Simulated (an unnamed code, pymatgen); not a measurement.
# Lattice constants of Ag₂CO₃: measured and computed

Ag₂CO₃ (space group P2₁/m, No. 11), with a = 3.254 Å, b = 9.549 Å, c = 4.852 Å and β = 92.0°, as measured (doi:10.1021/ic0111177). The cell and the atoms were relaxed at zero pressure with four functionals in the unnamed code.

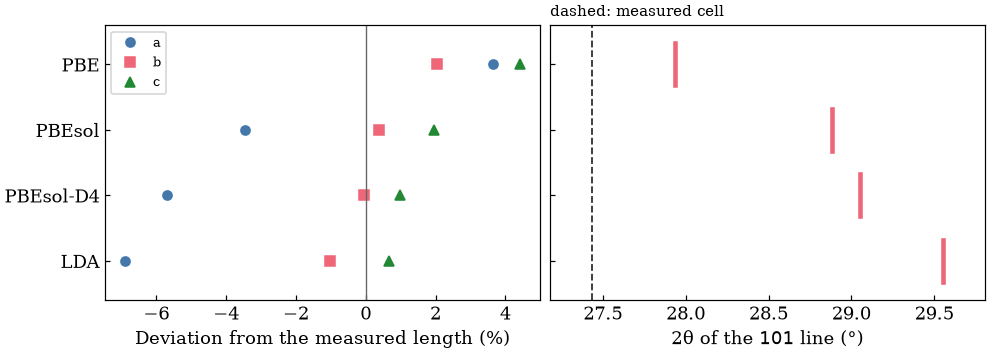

PBEsol comes closest to the measured volume (−1.6 %); LDA gives the smallest cell (−7.5 %) and PBE the largest (+9.4 %). LDA, PBEsol and PBE follow in their usual order: LDA binds most strongly, PBE least. The dispersion correction in PBEsol-D4 makes the cell's volume 3.4 % smaller than with PBEsol alone, most of all along a. In a powder pattern that matters: with X-rays of 1.261 Å the (101) line stands at 27.44° for the measured cell and between 27.94° and 29.55° for the computed ones. The computed cells leave out thermal expansion and zero-point motion, which usually make a real cell slightly larger; the temperature of the measurement isn't recorded.

```
functional  a (Å)  b (Å)  c (Å)  volume (%)
  measured  3.254  9.549  4.852            
       LDA  3.029  9.452  4.885        −7.5
 PBEsol-D4  3.068  9.545  4.900        −5.0
    PBEsol  3.141  9.585  4.947        −1.6
       PBE  3.372  9.744  5.067        +9.4
```

Wall times of the underlying runs (Ag2CO3), all on 4 threads of Intel Xeon Platinum 8488C (Sapphire Rapids), shared host:

| program | run | level | atoms | k-mesh | cutoff | wall time |
| --- | --- | --- | --- | --- | --- | --- |
| pymatgen | X-ray powder pattern | – | – | – | – | 3.2 s |
| unnamed code | cell relaxation | PBEsol | 12 | 8×3×6 | 420 eV | 1.7 min |
| unnamed code | cell relaxation | PBEsol-D4 | 12 | 8×3×6 | 420 eV | 1.7 min |
| unnamed code | cell relaxation | LDA | 12 | 8×3×6 | 420 eV | 1.7 min |
| unnamed code | cell relaxation | PBE | 12 | 8×3×6 | 420 eV | 2.3 min |
